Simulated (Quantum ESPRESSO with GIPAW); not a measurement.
# ¹⁹F powder pattern of K₂YF₅ at rest

K₂YF₅ (space group Pnma, No. 62). The magnetic shielding tensors come from a GIPAW calculation (LDA, Quantum ESPRESSO), after the atoms had been relaxed with PBEsol in the given cell. A straight line, fitted to 11 measured shifts of other solids with a scatter of 8.1 ppm, turns shielding into shift; the zero is CFCl₃. The plot shows what one of the F sites, F(2), would give in a powder that doesn't spin, from the shielding tensor alone; couplings to other nuclei are left out, and 4.2 ppm of broadening is added. The tensor is scaled by the slope of the line, as the shift is.

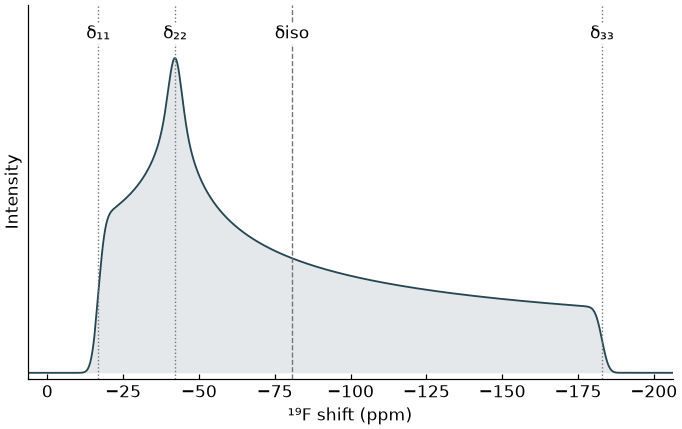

**At which shifts do the tensor's principal values lie?** −16.8, −42.1 and −182.9 ppm: the two ends and the peak between them.

**Where would the line stand under fast magic-angle spinning?** At their mean, −80.6 ppm.

**How large is the span?** 166.1 ppm.

F(2) has one Y and four K at 2.18 to 2.86 Å. The most shielded direction (δ₃₃) points along the short bond to Y.

The run (Quantum ESPRESSO's gipaw.x, NMR shieldings, LDA, K2YF5, 32 atoms, k-mesh 2×2×2, cutoff 55 Ry) took 14 min on 4 MPI ranks of Arm Neoverse V1, shared host. The earlier runs whose files it reads are not counted.

[This study's Quantum ESPRESSO runs used a patched development version (8.0dev).]
